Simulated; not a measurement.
## Ba2WCoO6: unfolded bands

Aim: the bands of Ba2WCoO6 unfolded onto the small cell's zone, to see what the superstructure does to them. Spin–orbit coupling is left out of the bands unless a step names it.

Calculated with an electronic-structure code; DFT, r2SCAN+U, plane-wave PAW, default files, scalar-relativistic.

In doubt: on Fe and Co compounds r2SCAN can change the orbital order between nearby geometries, unless the shell is half filled, which bears on forces and vibrations.

## Step 1: The structure

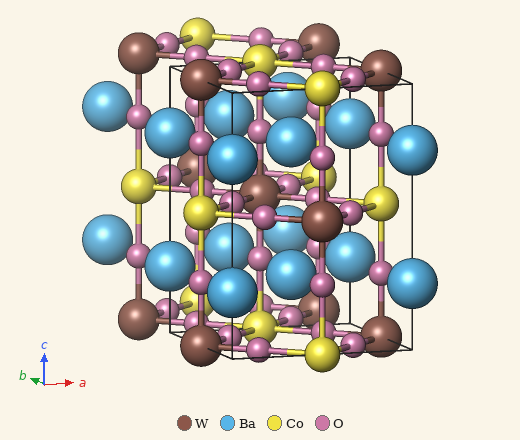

The cell as given, slightly off an axis (tungsten brown, barium blue, cobalt yellow, oxygen pink). 1×2×1 cells are drawn. This picture shows the conventional cell, with its axes. Some periodic images of atoms are drawn too.

As a file:

```cif
data_structure
_symmetry_space_group_name_H-M 'P 1'
_symmetry_Int_Tables_number 1
_cell_length_a 5.8207
_cell_length_b 5.8207
_cell_length_c 5.8207
_cell_angle_alpha 119.963
_cell_angle_beta 119.862
_cell_angle_gamma 90.151
_cell_volume 139.63
loop_
_atom_site_label
_atom_site_type_symbol
_atom_site_fract_x
_atom_site_fract_y
_atom_site_fract_z
_atom_site_occupancy
W1 W 0.50000 0.00000 0.50000 1
Ba2 Ba 0.24949 0.24949 0.00000 1
Ba3 Ba 0.75051 0.75051 0.00000 1
Co4 Co 0.00000 0.50000 0.50000 1
O5 O 0.73888 0.23888 0.50000 1
O6 O 0.26203 0.76202 0.02405 1
O7 O 0.73797 0.76202 0.49999 1
O8 O 0.26203 0.23798 0.50001 1
O9 O 0.73797 0.23798 0.97595 1
O10 O 0.26112 0.76112 0.50000 1
```

## Step 2: Effective bands

The supercell folds the bands of 2 small cells together. Projecting each state on the small cell's wave vectors undoes that and gives the initial-state part of what angle-resolved photoemission maps, without matrix elements.

input.yaml reads:

```yaml
crystal:
  lattice:
    - [-2.9119557549, 2.9163781909, 4.1103831937]
    - [2.9119557549, -2.9163781909, 4.1103831937]
    - [2.9119557549, 2.9163781909, -4.1103831937]
  atoms:
    - { symbol: W, position: [0.5, 0.0, 0.5] }
    - { symbol: Ba, position: [0.2494935, 0.2494935, 0.0] }
    - { symbol: Ba, position: [0.7505065, 0.7505065, 0.0] }
    - { symbol: Co, position: [0.0, 0.5, 0.5], spin: 2.0 }
    - { symbol: O, position: [0.73887825, 0.23887825, 0.5] }
    - { symbol: O, position: [0.2620255, 0.76202, 0.0240455] }
    - { symbol: O, position: [0.7379745, 0.76202, 0.4999945] }
    - { symbol: O, position: [0.2620255, 0.23798, 0.5000055] }
    - { symbol: O, position: [0.7379745, 0.23798, 0.9759545] }
    - { symbol: O, position: [0.26112175, 0.76112175, 0.5] }
magnetization:
  spin_polarized: true
kpoints:
  mp_grid: { grid: [8, 8, 8] }
  band_path:
    path:
      - [[0.0, 0.0, 0.0], [0.5, 0.5, -0.5], [0.375471, 0.624529, -0.375471]]
      - [[-0.375471, 0.375471, 0.375471], [0.0, 0.0, 0.0], [0.375853, -0.375853, 0.375853]]
      - [[0.624147, 0.375853, -0.375853], [0.5, 0.5, -0.5]]
      - [[0.0, 0.0, 0.0], [0.0, 0.5, 0.0], [0.25, 0.25, 0.25], [0.5, 0.0, 0.0], [0.0, 0.0, 0.0]]
    npoints: 5
scf:
  occupations: { method: fermi_dirac, width: 0.05 }
  n_extra_bands: 13
hamiltonian:
  xc: r2scan
  pseudopotentials: { kind: paw }
  hubbard: [{ species: Co, l: d, u_eff: 1.6 }]
output:
  forces: true
  stress: true
  dos:
    projected: true
    de: 0.05
    e_range: [-30, 12]
    nscf_kmesh: { grid: [12, 12, 12] }
  fatbands: true
  eigenstates:
    kpoints:
      - [0.0, 0.0, 0.0]
      - [0.0, 0.0, 0.062555]
      - [0.0, 0.0, 0.12511]
      - [0.0, 0.0, 0.187665]
      - [0.0, 0.0, 0.25022]
      - [0.0, 0.0, 0.312775]
      # [... 46 more points ...]
      - [-0.37566, -0.37478, 0.3749]
      - [-0.43805, -0.43717, 0.43729]
    e_range: [-9.0, 4.0]
    unfold: { supercell_matrix: [[-1, 0, 1], [1, 0, 1], [0, 1, -1]] }
```

The run is started by

```bash
$ dft run input.yaml --threads 4 --pin off --max-ram 10240MiB --backend cpu --events-out ev --progress --plain --runs-dir out
```

Numbers of over 12 decimals in the logs are rounded to 6 here.

Output:

```text
W: projections on atomic orbitals take those of the free atom [Kr 4d10 4f14] 5s2 5p6 5d4 6s2, of charge +0.00 (hamiltonian.pseudopotentials.projection_atoms); the dataset's partial waves leave at most 6.5e-5 of an orbital's norm unspanned inside its sphere
Ba: projections on atomic orbitals take those of the free atom [Kr 4d10] 5s2 5p6 6s2, of charge +0.00 (hamiltonian.pseudopotentials.projection_atoms); the dataset's partial waves leave at most 9.7e-6 of an orbital's norm unspanned inside its sphere
Co: projections on atomic orbitals take those of the free atom [Ne] 3s2 3p6 3d7 4s2, of charge +0.00 (hamiltonian.pseudopotentials.projection_atoms); the dataset's partial waves leave at most 1.4e-6 of an orbital's norm unspanned inside its sphere
O: projections on atomic orbitals take those of the free atom [He] 2s2 2p4, of charge +0.00 (hamiltonian.pseudopotentials.projection_atoms); the dataset's partial waves leave at most 1.9e-8 of an orbital's norm unspanned inside its sphere
scf.n_extra_bands = 13 over 44 filled bands (N_el = 87.0): the run solves 57 bands
Engine: dft, x86_64-unknown-linux-gnu
Pseudopotentials: kind: paw
Pseudopotential: W, paw, valence charge 14, recommended cutoff 500 eV (meta_gga), W.paw
Pseudopotential: Ba, paw, valence charge 10, recommended cutoff 500 eV (meta_gga), Ba.paw
Pseudopotential: Co, paw, valence charge 17, recommended cutoff 500 eV (meta_gga), Co.paw
Pseudopotential: O, paw, valence charge 6, recommended cutoff 500 eV (meta_gga), O.paw
Functional definition: r2SCAN
  parameter k0 = 0.174
  parameter k1 = 0.065
  parameter a1 = 4.9479
  exchange = r2scan_x(k0 = k0, k1 = k1, a1 = a1)
  correlation = r2scan_c
Crystal: 10 atoms, lattice volume = 139.627 Å³
Basis set: ecut = 500 eV, 3527 PW (Γ), exchange–correlation on 180×180×180 points (64 copies of the dense FFT grid, shifted against one another)
Bands: 57, of which v1, the nominal top of the filled ones, is band 44 counted from 1 (43 counted from 0)
Symmetry: 8 space group operations
Space group: Immm (ITA 71), of the structure as read, at distance tolerance 5.2e-5 Å
Magnetic group: BNS 71.533 (UNI 631), of the structure as read, at distance tolerance 5.2e-5 Å
k-points: 95 of 512
Non-local potential: W, projectors of the file, l = 0: 3, l = 1: 2, l = 2: 2, l = 3: 1
Non-local potential: Ba, projectors of the file, l = 0: 3, l = 1: 2, l = 2: 2, l = 3: 2
Non-local potential: Co, projectors of the file, l = 0: 3, l = 1: 2, l = 2: 3, l = 3: 1
Non-local potential: O, projectors of the file, l = 0: 2, l = 1: 2, l = 2: 1
PAW form: soft (Blöchl's): semilocal exchange-correlation on the pseudo side does not see the compensation charge
PAW frozen core: W, regenerated for the run's functional (the file was generated under x = pbe(κ = 0.804, μ = 0.219515), c = pbe(β = 0.066725))
PAW frozen core: Ba, regenerated for the run's functional (the file was generated under x = pbe(κ = 0.804, μ = 0.219515), c = pbe(β = 0.066725))
PAW frozen core: Co, regenerated for the run's functional (the file was generated under x = pbe(κ = 0.804, μ = 0.219515), c = pbe(β = 0.066725))
PAW frozen core: O, regenerated for the run's functional (the file was generated under x = pbe(κ = 0.804, μ = 0.219515), c = pbe(β = 0.066725))
PAW one-centre angular grid: W, 590 points (default); XC on 160 Gauss nodes
PAW one-centre angular grid: Ba, 302 points (default); XC on 160 Gauss nodes
PAW one-centre angular grid: Co, 590 points (default); XC on 160 Gauss nodes
PAW one-centre angular grid: O, 302 points (default); XC on 160 Gauss nodes
Initial density: superposition of atomic densities (chi_scale 0.1, normalization cell, long waves kept (reshape's long-wave potential 0.01 eV rms))
Starting moments: Σ|m| = 2 μB on 1 of 10 sites
Initial wavefunctions: pseudopotential atomic-orbital guess
Functional: x = r2scan, c = r2scan; τ floored in thin density (d = 2e-4 eV/Å³)
SCF iter   1: F=—  HF=-30891.162664 eV  |F-HF|=—  |Δ(HF+E_count)|=         —  Δρ=1.97e-1 (↑8.47e-2 ↓1.97e-1)  dr2=1.25e2  dr2_τ=4.38e-1  dr2_m=4.56e0  M=0.674 μB ∫|m|=0.702 μB  β_m=0.30  ethr=3.10e-3  ⟨swp⟩=10.6  Hψ=57749  notcnv=0  defer=65
preconditioner: auto → Kerker (q_TF=auto, 2.521 Å⁻¹)  [metal: Δε(μ)=0.004 eV  Ē_g=13.266 eV  σ=0.050 eV  W_gap=0.02  n_scr=26 (ndim 8)  ℏωp=25.7 eV  f_vac=0.000  D(μ)=8.44/eV (n_scr^D=64)]
spin=Collinear: Kerker preconditioning applied to the charge; magnetization (m = ρ↑ − ρ↓) channel mixes plain (no charge-response kernel on spin).
SCF iter   2: F=—  HF=-30881.337906 eV  |F-HF|=—  |Δ(HF+E_count)|=    9.82e0  Δρ=1.04e-1 (↑4.28e-2 ↓1.04e-1)  dr2=1.85e1  dr2_τ=1.87e-1  dr2_m=4.08e0  M=3.000 μB ∫|m|=3.039 μB  β_m=1.00  ethr=3.10e-3  ⟨swp⟩=4.0  Hψ=25794  notcnv=0  defer=996  κ⁻¹=1.0e0(r=1)
SCF iter   3: F=—  HF=-30878.467963 eV  |F-HF|=—  |Δ(HF+E_count)|=    2.87e0  Δρ=3.05e-2 (↑2.92e-2 ↓3.05e-2)  dr2=8.72e0  dr2_τ=1.22e-1  dr2_m=6.36e-3  M=3.000 μB ∫|m|=3.071 μB  β_m=0.30  ethr=3.10e-3  ⟨swp⟩=3.3  Hψ=23581  notcnv=0  defer=1114  κ⁻¹=1.2e-2(r=2)
SCF iter   4: F=—  HF=-30878.417692 eV  |F-HF|=—  |Δ(HF+E_count)|=   5.03e-2  Δρ=2.35e-2 (↑2.03e-2 ↓2.35e-2)  dr2=2.09e0  dr2_τ=1.16e-1  dr2_m=1.56e-2  M=2.999 μB ∫|m|=3.067 μB  β_m=0.30  ethr=3.10e-3  ⟨swp⟩=4.6  Hψ=28050  notcnv=0  defer=1335  κ⁻¹=3.3e-4(r=3)
SCF iter   5: F=—  HF=-30878.479643 eV  |F-HF|=—  |Δ(HF+E_count)|=   6.20e-2  Δρ=2.36e-2 (↑7.84e-3 ↓2.36e-2)  dr2=1.11e0  dr2_τ=1.64e-2  dr2_m=1.20e-1  M=3.000 μB ∫|m|=3.190 μB  β_m=1.00  ethr=2.41e-3  ⟨swp⟩=3.8  Hψ=22230  notcnv=0  defer=1308  κ⁻¹=3.0e-4(r=4)
SCF iter   6: F=—  HF=-30878.565471 eV  |F-HF|=—  |Δ(HF+E_count)|=   8.58e-2  Δρ=1.75e-2 (↑9.24e-3 ↓1.75e-2)  dr2=7.26e-1  dr2_τ=1.05e-2  dr2_m=3.92e-2  M=3.000 μB ∫|m|=3.242 μB  β_m=1.00  ethr=1.28e-3  ⟨swp⟩=3.9  Hψ=17227  notcnv=0  defer=1338  κ⁻¹=3.2e-5(r=5)
SCF iter   7: F=—  HF=-30878.717538 eV  |F-HF|=—  |Δ(HF+E_count)|=   1.52e-1  Δρ=1.21e-2 (↑6.83e-3 ↓1.21e-2)  dr2=3.35e-1  dr2_τ=5.67e-3  dr2_m=3.75e-2  M=3.000 μB ∫|m|=3.165 μB  β_m=1.20  ethr=8.35e-4  ⟨swp⟩=3.4  Hψ=15770  notcnv=0  defer=1357
Mixer restart at iter 7: flushing history
spin-set hold released at iteration 7 (site moments contracting): the magnetisation degrees of freedom join the quasi-Newton model from the next iteration; the mixer history was flushed
SCF iter   8: F=—  HF=-30878.928124 eV  |F-HF|=—  |Δ(HF+E_count)|=   2.11e-1  Δρ=8.66e-3 (↑5.55e-3 ↓8.66e-3)  dr2=1.42e-1  dr2_τ=1.73e-3  dr2_m=4.42e-3  M=3.000 μB ∫|m|=3.135 μB  β_m=1.20  ethr=3.85e-4  ⟨swp⟩=2.9  Hψ=21699  notcnv=0  defer=1363  κ⁻¹=1.0e0(r=1)
SCF iter   9: F=—  HF=-30879.174072 eV  |F-HF|=—  |Δ(HF+E_count)|=   2.46e-1  Δρ=5.19e-3 (↑5.19e-3 ↓3.91e-3)  dr2=4.58e-2  dr2_τ=1.08e-3  dr2_m=3.76e-3  M=3.000 μB ∫|m|=3.111 μB  β_m=1.20  ethr=1.63e-4  ⟨swp⟩=3.2  Hψ=19429  notcnv=0  defer=1367  κ⁻¹=2.5e-1(r=2)
[...]
SCF 1 converged in 22 iterations: F = -30879.402151 eV  dr2 = 4.48e-8
  greatest PAW one-centre occupation: 1.007 electrons in one spin orbital (limit 2), on the Co atom at site 3 (counted from 0), in its partial waves of l = 1
Symmetry: 4 space group operations
k-points: 150 of 512
Initial density: read from a saved state, or passed on in memory by an earlier SCF of this step, an earlier step, the calling program or the single point that the run made first
Starting moments: Σ|m| = 2 μB on 1 of 10 sites; this step starts from the density that it was given
[...]
preconditioner: auto → Resta (q_TF=auto, 2.521 Å⁻¹)  ε∞=4.5  [insulator: Δε(μ)=1.751 eV  Ē_g=14.143 eV  σ=0.050 eV  W_gap=1.00  n_scr=26 (ndim 8)  ℏωp=26.5 eV  f_vac=0.002  D(μ)=0.00/eV (n_scr^D=0)  ε∞_Penn≈4.5]
spin=Collinear: Resta preconditioning applied to the charge; magnetization (m = ρ↑ − ρ↓) channel mixes plain (no charge-response kernel on spin).
[...]
SCF iter   4: F=-30879.417714 eV  HF=-30879.417723 eV  |F-HF|=8.74e-6  |Δ(HF+E_count)|=   7.53e-4  Δρ=5.55e-5 (↑5.55e-5 ↓5.27e-5)  dr2=7.08e-6  dr2_τ=2.26e-7  dr2_m=2.88e-7  M=3.000 μB ∫|m|=3.078 μB  ethr=2.42e-7  ⟨swp⟩=1.8  Hψ=50239  notcnv=0
SCF iter   5: F=-30879.417720 eV  HF=-30879.417721 eV  |F-HF|=6.40e-7  |Δ(HF+E_count)|=   2.23e-6  Δρ=1.57e-5 (↑1.42e-5 ↓1.57e-5)  dr2=7.08e-7  dr2_τ=1.48e-8  dr2_m=2.22e-8  M=3.000 μB ∫|m|=3.078 μB  ethr=1.44e-8  ⟨swp⟩=2.0  Hψ=49233  notcnv=0
SCF iter   6: F=-30879.417721 eV  HF=-30879.417721 eV  |F-HF|=1.75e-8  |Δ(HF+E_count)|=   1.48e-7  Δρ=3.70e-6 (↑3.70e-6 ↓2.26e-6)  dr2=1.94e-8  dr2_τ=4.15e-10  dr2_m=4.60e-9  M=3.000 μB ∫|m|=3.078 μB  ethr=1.15e-10  ⟨swp⟩=2.5  Hψ=47843  notcnv=0
SCF iter   7: F=-30879.417721 eV  HF=-30879.417721 eV  |F-HF|=1.75e-8  |Δ(HF+E_count)|=  3.27e-11  Δρ=3.70e-6 (↑3.70e-6 ↓2.27e-6)  dr2=1.94e-8  dr2_τ=4.18e-10  dr2_m=4.58e-9  M=3.000 μB ∫|m|=3.078 μB  ethr=2.23e-11  ⟨swp⟩=1.7  Hψ=57531  notcnv=0
SCF 2 converged in 7 iterations: F = -30879.417721 eV  dr2 = 1.94e-8
Initial wavefunctions: those read from a saved state, or passed on in memory by an earlier step or the calling program
iter 1 solved again at ethr=2.21e-11 eV; its pass at ethr=3.10e-3 eV (dr2=1.92e-8 eV) is discarded
SCF iter   1: F=-30879.417721 eV  HF=-30879.417721 eV  |F-HF|=1.75e-8  |Δ(HF+E_count)|=         —  Δρ=3.69e-6 (↑3.69e-6 ↓2.27e-6)  dr2=1.94e-8  dr2_τ=4.19e-10  dr2_m=4.57e-9  M=3.000 μB ∫|m|=3.078 μB  β_m=1.20  ethr=2.21e-11  ⟨swp⟩=2.0  Hψ=51603  notcnv=0  defer=5
preconditioner: auto → Resta (q_TF=auto, 2.521 Å⁻¹)  ε∞=4.5  [insulator: Δε(μ)=1.831 eV  Ē_g=14.144 eV  σ=0.050 eV  W_gap=1.00  n_scr=26 (ndim 8)  ℏωp=26.5 eV  f_vac=0.002  D(μ)=0.00/eV (n_scr^D=0)  ε∞_Penn≈4.5]
spin=Collinear: Resta preconditioning applied to the charge; magnetization (m = ρ↑ − ρ↓) channel mixes plain (no charge-response kernel on spin).
SCF iter   2: F=-30879.417721 eV  HF=-30879.417721 eV  |F-HF|=1.46e-11  |Δ(HF+E_count)|=   3.93e-9  Δρ=8.11e-7 (↑6.93e-7 ↓8.11e-7)  dr2=2.09e-9  dr2_τ=1.48e-10  dr2_m=8.14e-11  M=3.000 μB ∫|m|=3.078 μB  ethr=2.21e-11  ⟨swp⟩=10.3  Hψ=71955  notcnv=0
SCF 3 converged in 2 iterations: F = -30879.417721 eV  dr2 = 2.09e-9
Symmetry: 2 space group operations
k-points: 260 of 512
iter 1 solved again at ethr=2.64e-11 eV; its pass at ethr=1.15e-6 eV (dr2=2.30e-8 eV) is discarded
SCF iter   1: F=-30879.417721 eV  HF=-30879.417721 eV  |F-HF|=1.46e-11  |Δ(HF+E_count)|=         —  Δρ=8.11e-7 (↑6.93e-7 ↓8.11e-7)  dr2=2.09e-9  dr2_τ=1.47e-10  dr2_m=8.17e-11  M=3.000 μB ∫|m|=3.078 μB  ethr=2.64e-11  ⟨swp⟩=1.7  Hψ=335290  notcnv=0
spin=Collinear: Resta preconditioning applied to the charge; magnetization (m = ρ↑ − ρ↓) channel mixes plain (no charge-response kernel on spin).
WARN: iteration 1: there is no memory in which an SCF minimises its free energy, or in which one mixes in the place of another whose close was not accepted (`scf.algorithm`, `scf.convergence.dm_fallback`, `scf.lower_state_search`): it takes a memory limit of about 13.34 GiB, over the 9.60 GiB that it is held to. This SCF is mixed; the run can end on another state than with more memory, one of a higher free energy, or [...]
SCF iter   2: F=-30879.417721 eV  HF=-30879.417721 eV  |F-HF|=5.18e-9  |Δ(HF+E_count)|=   2.77e-9  Δρ=1.42e-6 (↑1.06e-6 ↓1.42e-6)  dr2=5.77e-9  dr2_τ=9.54e-11  dr2_m=1.37e-10  M=3.000 μB ∫|m|=3.078 μB  ethr=2.40e-12  ⟨swp⟩=2.0  Hψ=104798  notcnv=0
SCF 4 converged in 2 iterations: F = -30879.417721 eV  dr2 = 5.77e-9
NSCF: frozen V_eff on 49 k-points
NSCF: frozen V_eff on 476 k-points
[...]
SCF converged after 2 iterations
Stability not told: the lowest value that the SCF's own minimisation read on its close, 5.1e-2 (residual 6.8e-4), is positive but too near zero to vouch for directions that it does not look along: no lower mode is shown, and none is ruled out
Magnetization: 3.0000 μB (45.0000 up, 42.0000 down)
Absolute magnetization: 3.0760 μB (∫|ρ↑−ρ↓|, with the PAW one-centre terms)
Spin contamination: 0.0090 ħ² per cell (⟨S²⟩ above its minimum at these occupations)
Per-site moments (μB) at R_I (Å): [(0.011477, 0.809131), (-0.00186202, 1.200044), (-0.00186202, 1.200044), (2.650740, 0.885481), (0.035960, 0.810052), (0.035321, 0.809131), (0.035321, 0.809131), (0.035321, 0.809131), (0.035321, 0.809131), (0.035960, 0.810052)]
Free energy (F): -30879.417721 eV
Harris-Foulkes:  -30879.417721 eV  (|F-HF|=1.46e-11)
Internal energy: -30879.417721 eV  (E = F + TS)
E sigma→0 (E₀):  -30879.417721 eV
Fermi energy:    11.161052 eV
--- Per-component energies (eV) ---
  E_band       = -644.738022
  E_kinetic    = 2279.586503
  E_local      = -7659.679480  (includes V_loc(G=0)·N_el)
  E_nonlocal   = 860.758216
  E_hartree    = 3071.528399
  E_xc         = -1158.961407
  E_vxc        = -1413.986725  (∫ρ·V_xc dr)
  E_hubbard    = 0.240620  (on-site DFT+U / exact-exchange correction)
  E_vhub       = -5.291142  (the Hubbard potential's part of the band-sum identity)
  E_paw        = -21580.438901  (= ΣΔE_a)
  E_vpaw       = -931.518627  (= ΣTr[D̂ρ^β])
  E_aug_tail   = 0.005906  (compensation charges beyond the density's cutoff)
  E_vtau       = 82.331658  (kinetic-family band-sum trace: ∫τ·v_τ [+ j·A + Jᵃ·Aᵃ] dr)
  E_ewald      = -6691.523608
  E_core_change = -0.933969  (= ΣΔE_core)
  E_smearing   = -0.000000  (= −TS)
  E_closure    = 0.000000  (closes the sum)
  Σ components = -30879.417721   (vs F -30879.417721, Δ=0.00e0)
--- Forces (eV/Å), atoms counted from 1 ---
  atom   1  W      0.00000000     0.00000000     0.00000000
  atom   2  Ba     0.00000000     0.03658325    -0.00492937
  atom   3  Ba     0.00000000    -0.03658325     0.00492937
  atom   4  Co     0.00000000     0.00000000     0.00000000
  atom   5  O      0.00000000    -0.02305626    -0.77488333
  atom   6  O      0.52733469     0.51130710     0.01634674
  atom   7  O      0.52733469    -0.51130710    -0.01634674
  atom   8  O     -0.52733469     0.51130710     0.01634674
  atom   9  O     -0.52733469    -0.51130710    -0.01634674
  atom  10  O      0.00000000     0.02305626     0.77488333
  max |Σ_I F_I| component: 2.08e-17 eV/Å
--- Stress (GPa, compression-positive) ---
       -7.449882       0.000000       0.000000
        0.000000      -7.447247      -0.173122
        0.000000      -0.173152      -7.423776
  P = ⅓ Tr σ = -7.4403 GPa (-74.403 kbar)
--- Band table (eV; the first three rows and the last of 300) ---
  k-point 0 ↑: bands = [... 40 lower, 9.0266, 9.0349, 9.3666, 9.3741, 9.3855, 13.0139, 13.0695, 13.0754, ... 9 higher]
  k-point 1 ↑: bands = [... 40 lower, 8.9880, 9.2022, 9.2657, 9.2829, 9.3720, 12.9982, 13.1037, 13.1291, ... 9 higher]
  k-point 2 ↑: bands = [... 40 lower, 8.7821, 9.1211, 9.2144, 9.3469, 9.3558, 12.8983, 13.2709, 13.2865, ... 9 higher]
  k-point 149 ↓: bands = [... 40 lower, 9.6029, 10.1561, 12.4881, 13.4207, 13.5749, 13.5830, 13.7758, 14.0491, ... 9 higher]
Occupation matrices written to <dir>
```

It took 7.5 min on 4 threads of Intel Xeon 6975P-C (Granite Rapids), shared host; peak memory 7.1 GiB.

This step gave:

```yaml
free_energy: -30879.4177 eV
fermi_energy: 11.16 eV
magnetization: 3.000 μB
absolute_magnetization: 3.076 μB
symmetry_operations: 4
pressure: -7.440 GPa
gap_on_the_k_mesh: 1.831 eV
zero_of_energy: valence-band maximum
share_of_occupied_states_in_no_projected_shell: 0.0105 of the occupied states in the window
gap_on_the_path: 1.831 eV
least_direct_gap_on_the_path: 2.332 eV
valence_top_on_path: 0 eV
```

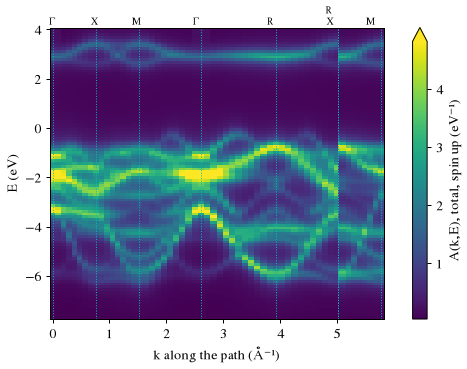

A(k,E), total, spin up over k along the path and E. Zero: valence-band maximum.

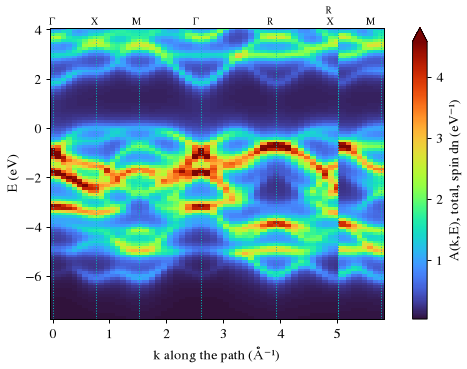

A(k,E), total, spin dn over k along the path and E. Zero: valence-band maximum.

Electronic bands along the path, in eV, zero at the valence-band maximum; # counts the bands kept:

| point | up #26 | up #27 | up #28 | up #29 | down #23 | down #24 | down #25 | down #26 |
| --- | --- | --- | --- | --- | --- | --- | --- | --- |
| Γ | -1.12 | -0.79 | -0.78 | -0.77 | -0.88 | -0.72 | -0.71 | -0.71 |
| X | -1.59 | -1.15 | -0.92 | -0.83 | -1.51 | -0.77 | -0.55 | 0.00 |
| F2 | -1.11 | -1.00 | -0.98 | -0.84 | -1.60 | -0.92 | -0.32 | -0.05 |
| jump to Σ0 | -1.11 | -1.00 | -0.98 | -0.84 | -1.60 | -0.92 | -0.32 | -0.05 |
| Γ | -1.12 | -0.79 | -0.78 | -0.77 | -0.88 | -0.72 | -0.71 | -0.71 |
| Y0 | -1.15 | -0.98 | -0.97 | -0.84 | -1.60 | -0.92 | -0.38 | -0.02 |
| jump to U0 | -1.15 | -0.98 | -0.97 | -0.84 | -1.60 | -0.92 | -0.38 | -0.02 |
| X | -1.59 | -1.15 | -0.92 | -0.83 | -1.51 | -0.77 | -0.55 | 0.00 |
| jump to Γ | -1.12 | -0.79 | -0.78 | -0.77 | -0.88 | -0.72 | -0.71 | -0.71 |
| R | -1.33 | -1.16 | -0.31 | -0.26 | -1.27 | -1.10 | -0.29 | -0.14 |
| W | -1.14 | -1.01 | -1.00 | -0.83 | -1.21 | -1.14 | -0.27 | -0.06 |
| S | -1.33 | -1.16 | -0.28 | -0.28 | -1.27 | -1.10 | -0.30 | -0.14 |
| Γ | -1.12 | -0.79 | -0.78 | -0.77 | -0.88 | -0.72 | -0.71 | -0.71 |

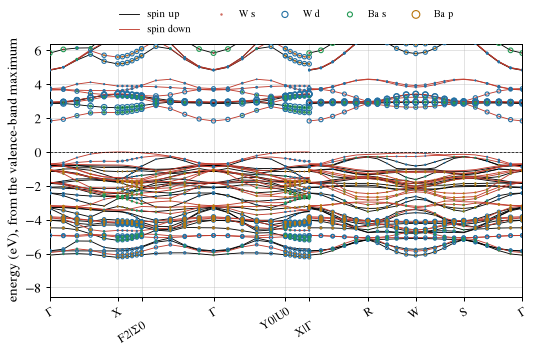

Electronic bands along the path; the two colours are the two spins; dots are coloured as in the legend, and their area grows with the weight.

[end of part 1 of 2]

[Logs are printed without paths, hosts, clocks, repeated set-up lines and the standing remarks that a program may print on its own settings, such as how far it seeks lower states.]

[Hosts, paths, dates, database ids (printed as entryN), source tags and the programs' standing remarks are cut or masked in the printed files.]

[Maps of the electrostatic potential energy from the program leave out the sawtooth potential of an applied field or a dipole correction, so their vacuum need not be flat; work functions include it.]
